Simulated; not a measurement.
## ZrGa3: single-point calculation

The run: single-point calculation of ZrGa3 (4 atoms in the cell). Method and program: DFT PBE, scalar-relativistic, plane waves, PAW, no spin polarisation.

The structure derives from an entry of the Crystallography Open Database. Figures and captions count atoms from 1; the log counts them from 0 in places.

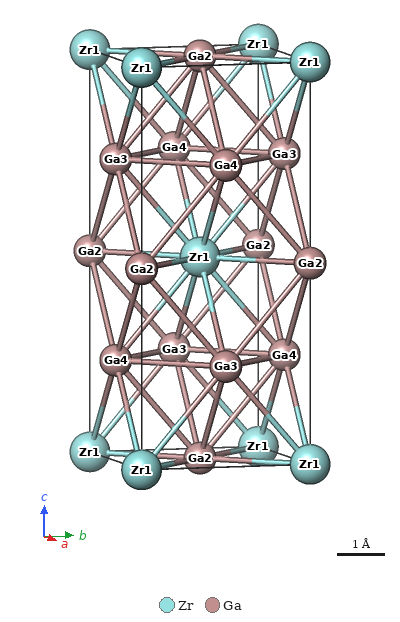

**Figure 1.** The structure (ball-and-stick view of the cell 2 times as large as that of the calculation, set on its symmetry axes, seen slightly off an axis; atoms are numbered from 1 in the order of the input). Near neighbours in the crystal (not all of them lie inside the picture): Zr has 12 Ga at 2.69 to 2.89 Å; Ga has 8 Ga at 2.69 to 2.89 Å and 4 Zr at 2.69 to 2.89 Å.

**Input**
```yaml
crystal:
  lattice:
    - [-1.8996, 1.8996, 4.36055]
    - [1.8996, -1.8996, 4.36055]
    - [1.8996, 1.8996, -4.36055]
  atoms:
    - { symbol: Zr, position: [0.0, 0.0, 0.0] }
    - { symbol: Ga, position: [0.5, 0.5, 0.0] }
    - { symbol: Ga, position: [0.75, 0.25, 0.5] }
    - { symbol: Ga, position: [0.25, 0.75, 0.5] }
basis:
  ecutwfc: 420
kpoints:
  mp_grid: { grid: [14, 14, 14] }
hamiltonian:
  xc: pbe
  pseudopotentials: { kind: paw }
scf:
  occupations: { method: gaussian, width: 0.15 }
output:
  forces: true
  stress: true
  eigenvalues: true
  write_density: true
  write_potential: true
  elf: true
  volumetric_format: npy
```

Run on 2 threads of Arm Neoverse N1, 98 GiB of memory available, shared host.

Run as:
```bash
dft run input.yaml --threads 2 --pin off --max-ram 4096MiB --backend cpu --events-out ev --progress --plain --runs-dir out
```

**The program's output**
```
Engine: dft, aarch64-unknown-linux-gnu
Pseudopotentials: kind: paw
Pseudopotential: Zr, paw, valence charge 12, recommended cutoff 420 eV (normal), Zr.paw
Pseudopotential: Ga, paw, valence charge 13, recommended cutoff 420 eV (normal), Ga.paw
Functional definition: PBE
  parameter kappa = 0.804
  parameter beta = 0.06672455060314922
  exchange = pbe_x(kappa = kappa, mu = beta*pi^2/3)
  correlation = pbe_c(beta = beta)
Crystal: 4 atoms, lattice volume = 62.940 Å³
Basis set: ecut = 420 eV, 1227 PW (Γ), exchange–correlation on 72×72×72 points (8 copies of the dense FFT grid, shifted against one another)
Bands: 31, of which v1, the nominal top of the filled ones, is band 26 counted from 1 (25 counted from 0)
Symmetry: 16 space group operations
Space group: I4/mmm (ITA 139), of the structure as read, at distance tolerance 4.0e-5 Å
k-points: 244 of 2744
Non-local potential: Zr, projectors of the file, l = 0: 3, l = 1: 2, l = 2: 2, l = 3: 2
Non-local potential: Ga, projectors of the file, l = 0: 2, l = 1: 2, l = 2: 3, l = 3: 1
PAW form: soft (Blöchl's): semilocal exchange-correlation on the pseudo side does not see the compensation charge
PAW one-centre angular grid: Zr, 590 points (default); XC on 64 Gauss nodes
PAW one-centre angular grid: Ga, 590 points (default); XC on 64 Gauss nodes
Initial density: superposition of atomic densities (neutral atoms: chi_scale 0, normalization atom), corrected by the library's trained network
Initial wavefunctions: pseudopotential atomic-orbital guess
Functional: x = pbe(κ = 0.804, μ = 0.2195149727645171), c = pbe(β = 0.06672455060314922)
SCF iter   1: F=—  HF=-15534.524053 eV  |F-HF|=—  |Δ(HF+E_count)|=         —  Δρ=2.41e-3  dr2=3.11e-3  ethr=1.77e-3  ⟨swp⟩=5.2  Hψ=32078  notcnv=0
preconditioner: auto → Kerker (q_TF=auto, 2.634 Å⁻¹)  [metal: Δε(μ)=0.007 eV  Ē_g=16.421 eV  σ=0.150 eV  W_gap=0.03  n_scr=14 (ndim 8)  ℏωp=32.8 eV  f_vac=0.000  D(μ)=1.03/eV (n_scr^D=2)]
SCF iter   2: F=—  HF=-15534.524083 eV  |F-HF|=—  |Δ(HF+E_count)|=   2.97e-5  Δρ=1.50e-3  dr2=1.31e-3  ethr=6.09e-6  ⟨swp⟩=1.7  Hψ=10226  notcnv=0
SCF iter   3: F=—  HF=-15534.523946 eV  |F-HF|=—  |Δ(HF+E_count)|=   1.37e-4  Δρ=2.66e-4  dr2=7.23e-5  ethr=2.57e-6  ⟨swp⟩=2.0  Hψ=13124  notcnv=0
SCF iter   4: F=—  HF=-15534.523941 eV  |F-HF|=—  |Δ(HF+E_count)|=   4.24e-6  Δρ=1.51e-4  dr2=8.04e-6  ethr=1.42e-7  ⟨swp⟩=2.0  Hψ=12537  notcnv=0
SCF iter   5: F=—  HF=-15534.523929 eV  |F-HF|=—  |Δ(HF+E_count)|=   1.23e-5  Δρ=4.32e-5  dr2=8.15e-7  ethr=1.58e-8  ⟨swp⟩=2.0  Hψ=12581  notcnv=0
SCF iter   6: F=-15534.523929 eV  HF=-15534.523929 eV  |F-HF|=1.39e-8  |Δ(HF+E_count)|=   1.35e-7  Δρ=9.96e-6  dr2=5.67e-8  ethr=1.96e-10  ⟨swp⟩=9.2  Hψ=56538  notcnv=0
SCF 1 converged in 6 iterations: F = -15534.523929 eV  dr2 = 5.67e-8
  greatest PAW one-centre occupation: 0.996 electrons in one spin orbital (limit 2), on the Zr atom at site 0 (counted from 0), in its partial waves of l = 0
```

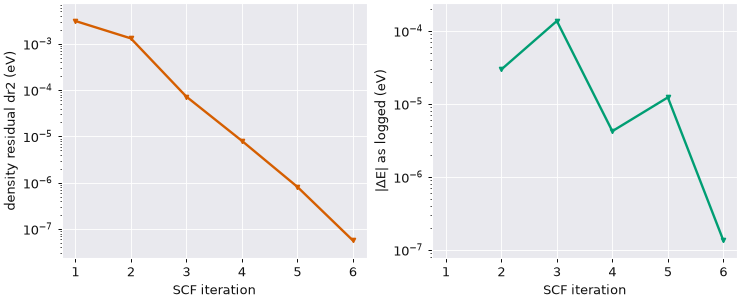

**Figure 2.** Convergence of the self-consistent field: density residual dr2 and size of the energy change against the SCF iteration. The residual falls at every step.

```
SCF converged after 6 iterations
Free energy (F): -15534.523929 eV
Harris-Foulkes:  -15534.523929 eV  (|F-HF|=1.39e-8)
Internal energy: -15534.512298 eV  (E = F + TS)
E sigma→0 (E₀):  -15534.518114 eV
Entropy (-TS):   -0.011631 eV (-2.908 meV/atom)
Fermi energy:    14.291792 eV
--- Per-component energies (eV) ---
  E_band       = -14.165681
  E_kinetic    = 690.650700
  E_local      = -5398.899812  (includes V_loc(G=0)·N_el)
  E_nonlocal   = 1348.625358
  E_hartree    = 2510.631190
  E_xc         = -375.788396
  E_vxc        = -373.978298  (∫ρ·V_xc dr)
  E_paw        = -8913.626974  (= ΣΔE_a)
  E_vpaw       = -1301.823868  (= ΣTr[D̂ρ^β])
  E_aug_tail   = -0.000306  (compensation charges beyond the density's cutoff)
  E_ewald      = -5396.104057
  E_smearing   = -0.011631  (= −TS)
  E_closure    = 0.000000  (closes the sum)
  Σ components = -15534.523929   (vs F -15534.523929, Δ=0.00e0)
--- Forces (eV/Å), atoms counted from 1 ---
  atom   1  Zr    -0.00000000     0.00000000     0.00000000
  atom   2  Ga    -0.00000000     0.00000000     0.00000000
  atom   3  Ga    -0.00000000    -0.00000000     0.00000000
  atom   4  Ga     0.00000000     0.00000000     0.00000000
  max |Σ_I F_I| component: 6.31e-30 eV/Å
--- Stress (GPa, compression-positive) ---
       13.226803       0.000000       0.000000
        0.000000      13.226803      -0.000000
        0.000000       0.000000      15.727755
  P = ⅓ Tr σ = 14.0605 GPa (140.605 kbar)
--- Band table (eV; the first three rows and the last of 244) ---
  k-point 0: bands = ["-33.9334", "-12.0833", "-12.0833", "-12.0548", "-0.6248", "-0.4854", "-0.4798", "-0.3338", "-0.3338", "-0.3233", "-0.3208", "-0.3208", "-0.3123", "-0.2531", "-0.0965", "-0.0846", "-0.0846", "-0.0507", "0.1059", "3.0632", "9.9608", "11.4822", "12.5892", "12.7251", "12.7251", "14.4887", "16.3025", "16.7336", "16.7336", "18.6360", "19.6204"]
  k-point 1: bands = ["-33.9327", "-12.0924", "-12.0892", "-12.0538", "-0.6100", "-0.4740", "-0.4689", "-0.3358", "-0.3330", "-0.3310", "-0.3266", "-0.3138", "-0.2905", "-0.2461", "-0.1065", "-0.0945", "-0.0804", "-0.0585", "0.0868", "3.1845", "10.0562", "11.2820", "12.0342", "12.5060", "12.9432", "15.0886", "15.3529", "16.9335", "17.5034", "18.1531", "19.5970"]
  k-point 2: bands = ["-33.9308", "-12.1162", "-12.1055", "-12.0511", "-0.5751", "-0.4430", "-0.4370", "-0.3459", "-0.3421", "-0.3308", "-0.3213", "-0.2963", "-0.2514", "-0.2322", "-0.1256", "-0.1217", "-0.0874", "-0.0804", "0.0432", "3.5438", "10.3052", "10.9370", "11.0382", "12.3219", "13.2833", "13.6695", "16.7990", "17.4065", "17.6475", "18.0139", "19.1959"]
  k-point 243: bands = ["-33.9330", "-12.0833", "-12.0833", "-12.0770", "-0.6037", "-0.5691", "-0.5158", "-0.5158", "-0.4086", "-0.3903", "-0.3435", "-0.2586", "-0.1308", "-0.1308", "-0.0975", "-0.0975", "-0.0528", "-0.0178", "0.1059", "4.8167", "5.7492", "11.6629", "13.3416", "13.3416", "14.2353", "15.7785", "15.7785", "16.3527", "18.4821", "19.3488", "19.6538"]
```

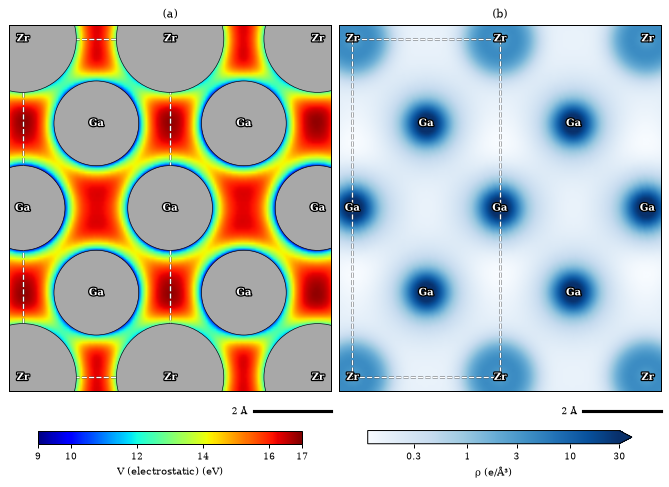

**Figure 3.** (a) electrostatic potential (local pseudopotential plus Hartree) felt by an electron; (b) valence pseudo-density on the (100) plane of the conventional cell. Grey discs, where drawn, cover atomic cores. The plane passes through Zr and Ga nuclei. Zr–Ga (2.89 Å): ρ at the midpoint is about 0.23 e/Å³. Ga–Ga (2.89 Å): ρ at the midpoint is about 0.21 e/Å³. Away from the nuclei the density in this plane falls to 0.11 e/Å³ at its lowest. Outside the cores the potential energy rises away from the atoms and is highest about 1.9 Å from the nearest atoms; outside the discs it spans about 7 eV, and its zero is arbitrary. Core electrons are frozen (PAW), so the fields are smoothed inside the atomic spheres.

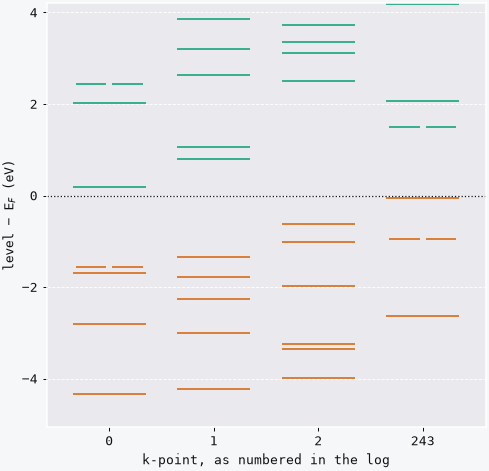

**Figure 4.** Kohn–Sham levels near the Fermi level (dotted) at the few k-points that the log prints; levels within 0.02 eV of each other stand side by side. The system is metallic on the full mesh.

**Results in brief**

```json
{"quantity": "outcome", "value": "converged"}
{"quantity": "space group (tolerance 0.01 Å)", "value": "I4/mmm (139)"}
{"quantity": "electrons treated", "value": "51"}
{"quantity": "free energy", "value": "−15534.5239 eV"}
{"quantity": "Fermi energy", "value": "14.292 eV"}
{"quantity": "gap on the k-point mesh", "value": "none (metallic)"}
{"quantity": "pressure", "value": "14.06 GPa"}
{"quantity": "largest force (length of the vector)", "value": "under 0.001 eV/Å"}
{"quantity": "wall time", "value": "32 s (CPU time 62 s)"}
{"quantity": "peak memory", "value": "0.61 GiB"}
```

The cell is under a pressure of 14.1 GPa at this level, so it is not at its equilibrium volume.
